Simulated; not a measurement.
# GdRh₃B₂ seen along its three axes

GdRh₃B₂ (space group P6/mmm, No. 191), with a = 5.373 Å and c = 3.116 Å. Cell and atoms were relaxed with PBE with D3(BJ) dispersion.

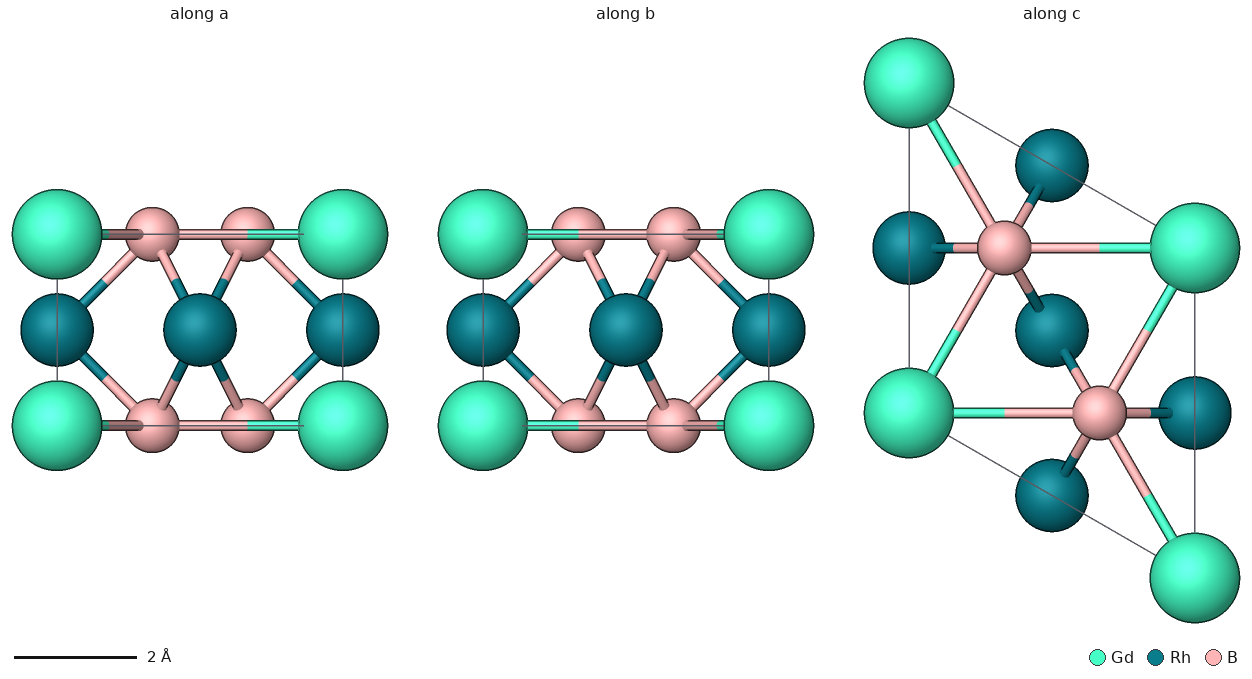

Down c the outline of the cell is a rhombus with angles of 60° and 120°, 5.37 Å on a side. The other two views show the cell's height c = 3.12 Å.

Atoms that lie behind one another merge in such a view: the 17 balls drawn show at 11 places down a, 11 places down b and 11 places down c.

Run time: 10 s on 8 threads of Intel Xeon 6975P-C (Granite Rapids), shared host (cell relaxation, PBE+D3(BJ), spin-polarised, GdB2Rh3, 6 atoms, k-mesh 6×6×10, cutoff 420 eV).
